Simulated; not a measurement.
System: YCo2Pb2, space group I4/mmm.

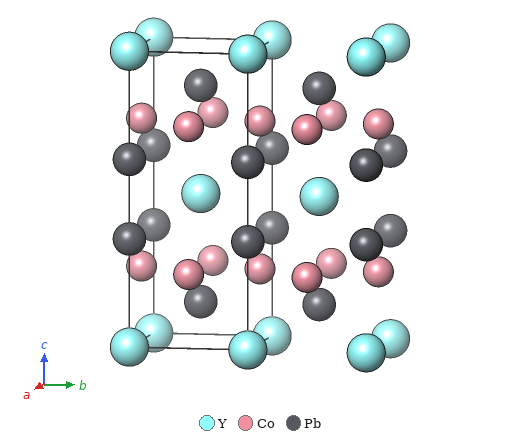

The structure (yttrium teal, cobalt pink, lead dark grey). 1×2×1 conventional cells are drawn. Some periodic images of atoms are drawn too.

```yaml
crystal:
  lattice:
    - [-2.21565, 2.21565, 5.46075]
    - [2.21565, -2.21565, 5.46075]
    - [2.21565, 2.21565, -5.46075]
  atoms:
    - { symbol: Y, position: [0.00000, 0.00000, 0.00000] }
    - { symbol: Co, position: [0.75000, 0.25000, 0.50000] }
    - { symbol: Co, position: [0.25000, 0.75000, 0.50000] }
    - { symbol: Pb, position: [0.63454, 0.63454, 0.00000] }
    - { symbol: Pb, position: [0.36546, 0.36546, 0.00000] }
```

Computed with an electronic-structure code: PBE; plane-wave spin-polarised DFT, collinear, default PAW files, self-consistent single point. Run with cutoff 420 eV, 14×14×14 k-mesh, Fermi-Dirac occupations, smearing width 0.1 eV, initial order ferro ++, supercell matrix ([1, 0, 0], [0, 1, 0], [0, 0, 1]), start orbitals atoms, starting moments 0 2 2 0 0 μB. The run is spin-polarised. Functional: PBE. The compound is invented; its stability against other structures was not tested.

Q: What does the calculation give for the site moment?

The site moments add up to 1.66 μB, near the cell's 1.58 μB; the space between the atoms is polarised against them. Symmetry leaves 3 kinds of site among the 5 atoms, and equivalent atoms carry values of equal size. Of the site moment by atom, the largest in size is 0.844 μB, on Co2.

Site moment by atom:

```
atom  site moment (μB)
  Y1            -0.008
 Co2             0.844
 Co3             0.844
 Pb4            -0.010
 Pb5            -0.010
```

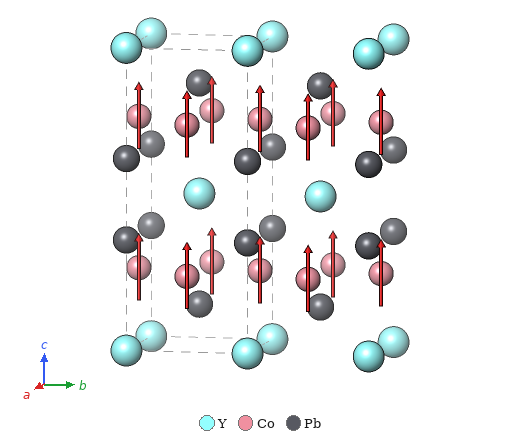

Site moment as arrows, the longest 0.844 μB. Up and down stand for the sign. Arrows give size and sign along the axis of quantisation, drawn up and down the page. 1×2×1 conventional cells are drawn.

Cost of the run (SCF, PBE, spin-polarised, YCo2Pb2, 5 atoms, k-mesh 14×14×14, cutoff 420 eV): 85 s of wall time on 2 threads of Arm Neoverse V2, shared host.

[Logs and program files are shortened in this print: banners, set-up blocks, solver, clock and traceback lines can be left out without a mark of their own.]

[Logs are printed without paths, hosts, clocks, repeated set-up lines and the standing remarks that a program may print on its own settings, such as how far it seeks lower states.]

[Hosts, paths, dates, database ids (printed as entryN), source tags and the programs' standing remarks are cut or masked in the printed files.]

[Where a cell is said to come from a database of computed structures, the database is the Materials Project.]
